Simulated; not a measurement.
# Lattice vibrations of Ni along high-symmetry lines

Nickel (Ni, space group Fm3̄m, No. 225); a = 3.464 Å. The plot shows phonons computed with PBEsol by density-functional perturbation theory on 4 × 4 × 4 wavevectors, at the computed lattice constants. The density of states is smoothed a little.

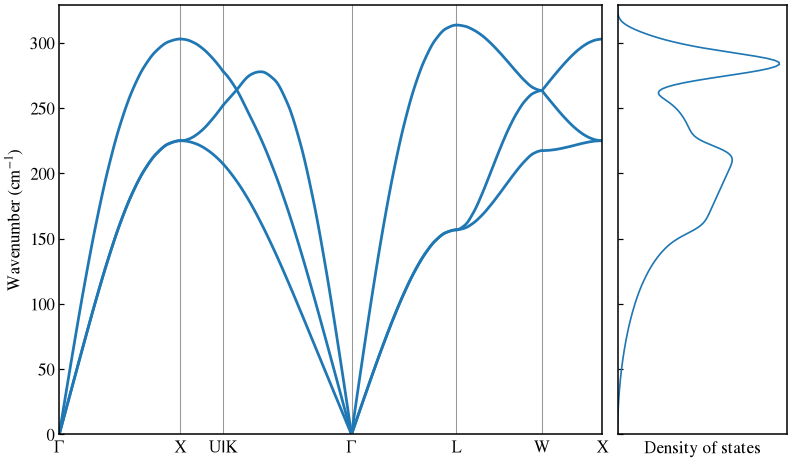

The highest frequency on these lines is 314 cm⁻¹, at L. The slopes of the acoustic branches next to Γ give speeds of sound towards X of 3.6 km/s for the two transverse waves and 5.9 km/s for the longitudinal one. With these modes the heat capacity at 300 K is 91 % of the Dulong–Petit value. The zero-point energy comes to 39.7 meV per atom.

| point | frequencies (cm⁻¹) |
| --- | --- |
| Γ | 0.0 (3×) |
| X | 225 (2×), 303 |
| U, K | 207, 252, 278 |
| L | 157 (2×), 314 |
| W | 218, 264 (2×) |

The run is spin-polarised and ferromagnetic; other magnetic orders weren't compared here.

Measured cost: 12 min on 4 threads of Arm Neoverse V2, shared host (DFPT phonons, PBEsol, spin-polarised, Ni, 1 atom, k-mesh 24×24×24, cutoff 420 eV, q-mesh 4×4×4).
